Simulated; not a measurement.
# Decaying states in the gap of BaH2, part 2 of 3

Aim: the decay constants that govern tunnelling through BaH2.

PBE DFT, plane waves, PAW files (the session's first sound run).

So far, gap on path (eV): step 2 (the bulk crystal and its band edges) 1.78.

## Step 5: Complex bands, plane (001), k-mesh 6×6×4

Level of this step: PBE DFT, plane waves, PAW files; complex bands by layer matching along the plane's normal.

The same for the (001) plane, at (0, 0), (-0.3333, 0.3333) and (0.5, 0), to see how the decay depends on direction.

input.yaml

```yaml
crystal:
  lattice:
    - [4.4620250523, 0.0, 0.0]
    - [2.2310125262, 3.8642270477, 0.0]
    - [0.0, 0.0, 6.05529259]
  atoms:
    - { symbol: Ba, position: [0.6666666667, 0.6666666667, 0.75] }
    - { symbol: Ba, position: [0.3333333333, 0.3333333333, 0.25] }
    - { symbol: H, position: [0.3333333333, 0.3333333333, 0.75] }
    - { symbol: H, position: [0.6666666667, 0.6666666667, 0.25] }
    - { symbol: H, position: [0.0, 0.0, 0.5] }
    - { symbol: H, position: [0.0, 0.0, 0.0] }
kpoints:
  mp_grid: { grid: [6, 6, 4] }
scf:
  occupations: { method: fixed }
hamiltonian:
  xc: pbe
output:
  eigenvalues: true
  transmission:
    leads: [[0, 0]]
    kpoints: [[0.0, 0.0], [-0.3333, 0.3333], [0.5, 0.0]]
    e_range: [-1.0, 2.78]
    de: 0.06
```

The run is started by

```bash
$ dft run input.yaml --threads 2 --pin off --max-ram 4096MiB --backend cpu --events-out ev --progress --plain --runs-dir out
```

Numbers of over 12 decimals in the logs are rounded to 6 here.

Log:

```text
[...]
Crystal: 6 atoms, lattice volume = 104.407 Å³
Basis set: ecut = 420 eV, 2055 PW (Γ)
Bands: 18, of which v1, the nominal top of the filled ones, is band 12 counted from 1 (11 counted from 0)
Symmetry: 24 space group operations
[...]
k-points: 21 of 144
[...]
SCF iter   1: F=—  HF=-11965.492138 eV  |F-HF|=—  |Δ(HF+E_count)|=         —  Δρ=1.32e-3  dr2=1.65e-3  ethr=1.77e-3  ⟨swp⟩=5.0  Hψ=1819  notcnv=0  defer=76
[...]
SCF iter   6: F=-11965.493944 eV  HF=-11965.493944 eV  |F-HF|=7.13e-10  |Δ(HF+E_count)|=   7.07e-8  Δρ=1.08e-6  dr2=1.71e-9  ethr=4.17e-10  ⟨swp⟩=9.1  Hψ=2211  notcnv=0
SCF 1 converged in 6 iterations: F = -11965.493944 eV  dr2 = 1.71e-9
[...]
transmission: 8 of 24 steps passed
transmission: 16 of 24 steps passed
transmission: 24 of 24 steps passed
SCF converged after 6 iterations
Free energy (F): -11965.493944 eV
[...]
Internal energy: -11965.493944 eV  (E = F + TS)
E sigma→0 (E₀):  -11965.493944 eV
Fermi energy:    6.090082 eV
[...]
--- Band table (eV; the first three rows and the last of 21) ---
  k-point 0: bands = [... 8 lower, 1.9693, 3.2828, 5.6883, 6.0901, 9.0796, 9.0796, 10.0422, 10.0422, ... 2 higher]
  k-point 1: bands = [... 8 lower, 2.3074, 3.3201, 5.5326, 6.0349, 8.8660, 8.8660, 9.5202, 9.5202, ... 2 higher]
  k-point 2: bands = [... 8 lower, 2.9957, 2.9957, 5.6712, 5.6712, 8.9525, 8.9525, 8.9525, 8.9525, ... 2 higher]
  k-point 20: bands = [... 8 lower, 4.4731, 4.4731, 4.6593, 4.6593, 7.8681, 7.8681, 10.6277, 10.6277, ... 2 higher]
--- Transmission ---
  basis      : 151 plane waves across, 8 finite elements along
  points     : 3, as listed
[...]
crystal 0  : Ba2H4, at the sites [0, 0], period 6.0553 Å: whole cells are its period
[...]
channels       : 0.000000e0 a spin
[...]
slowest decay  : 0.2450 /Å at (-0.3333, 0.3333)
```

The job ended after 35 s (2 threads of Arm Neoverse N1, shared host; peak memory 0.45 GiB).

Numbers from this step:

```yaml
decay_constant_at_the_filling_level_zone_centre: 0.3357 Å⁻¹
decay_constant_at_the_filling_level_slowest_listed_point: 0.245 Å⁻¹
```

K parallel (0, 0); values up to 1.5 1/Å, a degenerate pair printed once or twice; energies at which all values exceed this have no row. Table of Im kz of the slowest decaying states by energy, zero at the highest filled level on the SCF mesh:

```tsv
energy (eV)	decay 1 (Å⁻¹)	decay 2 (Å⁻¹)	decay 3 (Å⁻¹)
-1.0000	0.233	0.601	0.878
-0.7600	0.169	0.551	0.853
-0.5200	0.493	0.826	-
-0.2200	0.203	0.393	0.791
0.0200	0.163	0.281	0.762
0.2600	0.280	0.328	0.730
0.5000	0.315	0.361	0.697
0.7400	0.331	0.386	0.662
0.9800	0.339	0.405	0.625
1.2200	0.340	0.419	0.584
1.5200	0.336	0.432	0.528
1.7600	0.329	0.438	0.477
2.0000	0.318	0.419	0.443
2.2400	0.305	0.350	0.444
2.4800	0.258	0.288	0.444
2.7200	0.0862	0.268	0.441
```

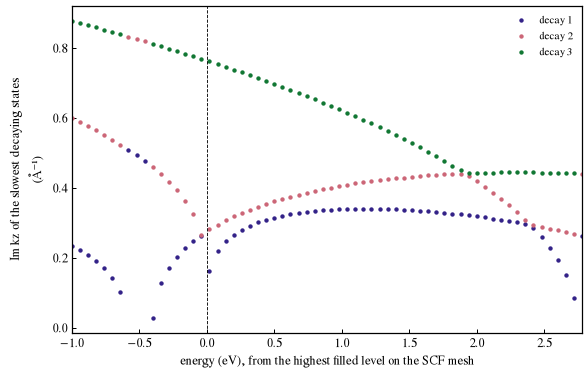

Im kz of the slowest decaying states, plotted against energy.

K parallel (-0.3333, 0.3333); values up to 1.5 1/Å, a degenerate pair printed once or twice; energies at which all values exceed this have no row. The Im kz of the slowest decaying states by energy, zero at the highest filled level on the SCF mesh:

```tsv
energy (eV)	decay 1 (Å⁻¹)	decay 2 (Å⁻¹)	decay 3 (Å⁻¹)	decay 4 (Å⁻¹)
-1.000	0.240	0.494	0.969	-
-0.520	0.287	0.549	0.937	-
0.020	0.293	0.569	0.898	-
0.500	0.274	0.568	0.860	-
0.980	0.232	0.556	0.818	1.49
1.520	0.142	0.529	0.768	1.44
2.000	0.496	0.718	1.40	-
2.480	0.452	0.665	1.36	-
```

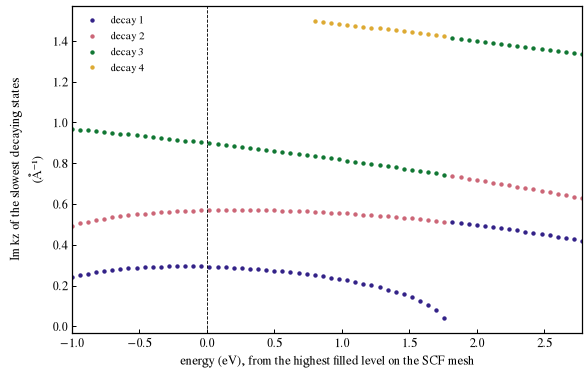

Im kz of the slowest decaying states against energy.

K parallel (0.5, 0); values up to 1.5 1/Å, a degenerate pair printed once or twice; energies at which all values exceed this have no row. The Im kz of the slowest decaying states by energy, zero at the highest filled level on the SCF mesh:

```tsv
energy (eV)	decay 1 (Å⁻¹)	decay 2 (Å⁻¹)	decay 3 (Å⁻¹)	decay 4 (Å⁻¹)
-1.0000	0.232	0.774	0.779	0.919
-0.7600	0.291	0.759	0.821	0.857
-0.5200	0.319	0.738	0.802	0.858
-0.2200	0.334	0.710	0.748	0.889
0.0200	0.338	0.686	0.714	0.905
0.2600	0.336	0.660	0.686	0.914
0.5000	0.330	0.632	0.660	0.918
0.7400	0.321	0.602	0.637	0.918
0.9800	0.307	0.569	0.614	0.916
1.2200	0.290	0.534	0.591	0.911
1.5200	0.263	0.484	0.562	0.902
1.7600	0.236	0.439	0.537	0.892
2.0000	0.201	0.388	0.512	0.881
2.2400	0.154	0.326	0.484	0.869
2.4800	0.0749	0.248	0.455	0.854
2.7200	0.123	0.423	0.839	1.02
```

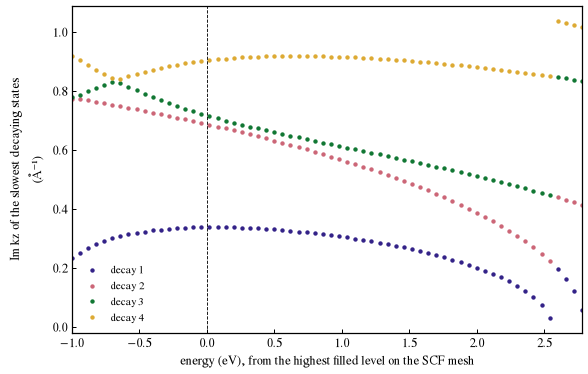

Im kz of the slowest decaying states against energy.

At the listed wavevectors the last open channel is at -0.04 eV and the next at +1.82 eV on the grid. At +0.86 eV, the grid energy nearest the filling level (the middle of the gap on the SCF mesh), the slowest state at the listed wavevectors decays with κ = 0.245 Å⁻¹, its amplitude falling by e over 4.1 Å; the first such run, plane (100), gave 0.190 Å⁻¹.

## Step 6: Decay over the two-dimensional zone, plane (001), k-mesh 6×6×4

The listed points could miss the slowest state, so one energy near mid-gap is solved on a mesh of 16×16.

input.yaml: that of step 5 with these lines changed.

```diff
@@ -20,6 +20,2 @@
   eigenvalues: true
-  transmission:
-    leads: [[0, 0]]
-    kpoints: [[0.0, 0.0], [-0.3333, 0.3333], [0.5, 0.0]]
-    e_range: [-1.0, 2.78]
-    de: 0.06
+  transmission: { leads: [[0, 0]], kmesh: [16, 16], e_range: [0.89, 0.9], de: 0.05 }
```

Log:

```text
[...]
Crystal: 6 atoms, lattice volume = 104.407 Å³
Basis set: ecut = 420 eV, 2055 PW (Γ)
Bands: 18, of which v1, the nominal top of the filled ones, is band 12 counted from 1 (11 counted from 0)
Symmetry: 24 space group operations
[...]
k-points: 21 of 144
[...]
SCF iter   1: F=—  HF=-11965.492138 eV  |F-HF|=—  |Δ(HF+E_count)|=         —  Δρ=1.32e-3  dr2=1.65e-3  ethr=1.77e-3  ⟨swp⟩=5.0  Hψ=1819  notcnv=0  defer=76
[...]
SCF iter   6: F=-11965.493944 eV  HF=-11965.493944 eV  |F-HF|=7.13e-10  |Δ(HF+E_count)|=   7.07e-8  Δρ=1.08e-6  dr2=1.71e-9  ethr=4.17e-10  ⟨swp⟩=9.1  Hψ=2211  notcnv=0
SCF 1 converged in 6 iterations: F = -11965.493944 eV  dr2 = 1.71e-9
[...]
transmission: 32 of 240 steps passed
transmission: 64 of 240 steps passed
[...]
transmission: 240 of 240 steps passed
SCF converged after 6 iterations
Free energy (F): -11965.493944 eV
[...]
Internal energy: -11965.493944 eV  (E = F + TS)
E sigma→0 (E₀):  -11965.493944 eV
Fermi energy:    6.090082 eV
[...]
--- Band table (eV; the first three rows and the last of 21) ---
  k-point 0: bands = [... 8 lower, 1.9693, 3.2828, 5.6883, 6.0901, 9.0796, 9.0796, 10.0422, 10.0422, ... 2 higher]
  k-point 1: bands = [... 8 lower, 2.3074, 3.3201, 5.5326, 6.0349, 8.8660, 8.8660, 9.5202, 9.5202, ... 2 higher]
  k-point 2: bands = [... 8 lower, 2.9957, 2.9957, 5.6712, 5.6712, 8.9525, 8.9525, 8.9525, 8.9525, ... 2 higher]
  k-point 20: bands = [... 8 lower, 4.4731, 4.4731, 4.6593, 4.6593, 7.8681, 7.8681, 10.6277, 10.6277, ... 2 higher]
--- Transmission ---
  basis      : 151 plane waves across, 8 finite elements along
  points     : 30, standing for a mesh of 16 x 16
[...]
crystal 0  : Ba2H4, at the sites [0, 0], period 6.0553 Å: whole cells are its period
[...]
channels       : 0.000000e0 a spin
[...]
slowest decay  : 0.2457 /Å at (-0.3750, 0.3125)
```

Elapsed: 33 s, on 2 threads; peak memory 0.46 GiB.

Numbers from this step:

| Item | Value |
| --- | --- |
| least decay constant on the mesh | 0.2457 Å⁻¹ |

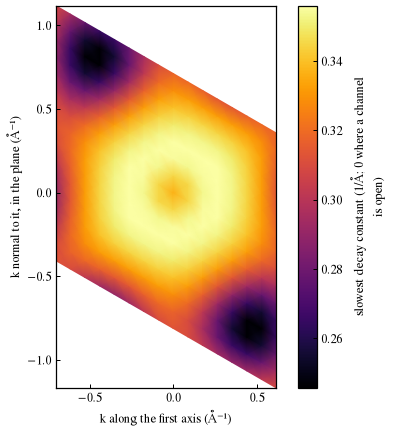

Slowest decay constant (1/Å; 0 where a channel is open) over k1 and k2. At 0.8900 eV from the Fermi level.

The least value on the mesh is 0.246 Å⁻¹ at +0.89 eV. At that energy the listed points give about 0.242 Å⁻¹ by interpolation, so the mesh holds no clearly slower state.

## Step 7: Band edges at another level

The geometry of step 2 again, with the functional changed.

Total energies of two functionals don't compare.

This step: PBEsol DFT, plane waves, PAW files.

The edges again with PBEsol, at the same atoms.

input.yaml

```yaml
crystal:
  lattice:
    - [4.4620250523, 0.0, 0.0]
    - [-2.2310125262, 3.8642270477, 0.0]
    - [0.0, 0.0, 6.05529259]
  atoms:
    - { symbol: Ba, position: [0.6666666667, 0.3333333333, 0.75] }
    - { symbol: Ba, position: [0.3333333333, 0.6666666667, 0.25] }
    - { symbol: H, position: [0.3333333333, 0.6666666667, 0.75] }
    - { symbol: H, position: [0.6666666667, 0.3333333333, 0.25] }
    - { symbol: H, position: [0.0, 0.0, 0.5] }
    - { symbol: H, position: [0.0, 0.0, 0.0] }
kpoints:
  mp_grid: { grid: [6, 6, 4] }
  band_path: { path: [VBM, CBM], npoints: 30 }
scf:
  occupations: { method: fixed }
hamiltonian:
  xc: pbesol
output:
  eigenvalues: true
```

Log:

```text
[...]
Crystal: 6 atoms, lattice volume = 104.407 Å³
Basis set: ecut = 420 eV, 2055 PW (Γ)
Bands: 18, of which v1, the nominal top of the filled ones, is band 12 counted from 1 (11 counted from 0)
Symmetry: 24 space group operations
[...]
k-points: 21 of 144
[...]
SCF iter   1: F=—  HF=-11790.927640 eV  |F-HF|=—  |Δ(HF+E_count)|=         —  Δρ=7.04e-3  dr2=4.47e-2  ethr=1.77e-3  ⟨swp⟩=4.9  Hψ=1819  notcnv=0  defer=76
[...]
SCF iter   6: F=-11790.915634 eV  HF=-11790.915634 eV  |F-HF|=2.07e-9  |Δ(HF+E_count)|=   8.22e-8  Δρ=1.99e-6  dr2=3.89e-9  ethr=3.84e-10  ⟨swp⟩=7.6  Hψ=2255  notcnv=0
SCF 1 converged in 6 iterations: F = -11790.915634 eV  dr2 = 3.89e-9
[...]
NSCF: frozen V_eff on 28 k-points
[...]
SCF converged after 6 iterations
Free energy (F): -11790.915634 eV
[...]
Internal energy: -11790.915634 eV  (E = F + TS)
E sigma→0 (E₀):  -11790.915634 eV
Fermi energy:    6.078210 eV
[...]
--- Band table (eV; the first three rows and the last of 21) ---
  k-point 0: bands = [... 8 lower, 1.8246, 3.1922, 5.6454, 6.0782, 8.8732, 8.8732, 9.8555, 9.8555, ... 2 higher]
  k-point 1: bands = [... 8 lower, 2.1731, 3.2271, 5.4833, 6.0246, 8.6600, 8.6600, 9.3201, 9.3201, ... 2 higher]
  k-point 2: bands = [... 8 lower, 2.8848, 2.8848, 5.6373, 5.6373, 8.7480, 8.7480, 8.7480, 8.7480, ... 2 higher]
  k-point 20: bands = [... 8 lower, 4.3882, 4.3882, 4.6146, 4.6146, 7.6351, 7.6351, 10.4378, 10.4378, ... 2 higher]
```

Wall time 10 s (2 threads); peak memory 0.33 GiB.

This step gave:

- free energy: -11790.9156 eV
- Fermi energy: 6.078 eV
- gap on the k-mesh: 1.557 eV
- gap on path: 1.557 eV, by band count; negative where bands overlap
- direct gap on path: 2.794 eV

The electronic bands at the labelled points (eV, zero at the Fermi level (highest filled level under fixed occupations); v1 is the highest filled band, c1 the lowest empty one):

```tsv
point	v4	v3	v2	v1	c1	c2	c3	c4
VBM	-4.25	-2.89	-0.43	0.00	2.79	2.79	3.78	3.78
CBM	-1.69	-1.69	-1.46	-1.46	1.56	1.56	4.36	4.36
```

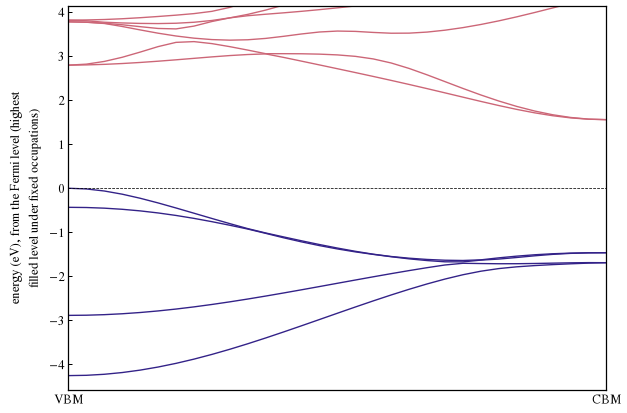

Electronic bands along the path; lines of filled and empty bands in two colours.

The searched edges give 1.56 eV, as on the mesh.

Between step 2 and this run (PBEsol) the value for the gap on path moves from 1.78 eV to 1.56 eV.

(Part 2 of 3 ends here.)

[Logs are printed without paths, hosts, clocks, repeated set-up lines and the standing remarks that a program may print on its own settings, such as how far it seeks lower states.]

[Hosts, paths, dates, database ids (printed as entryN), source tags and the programs' standing remarks are cut or masked in the printed files.]
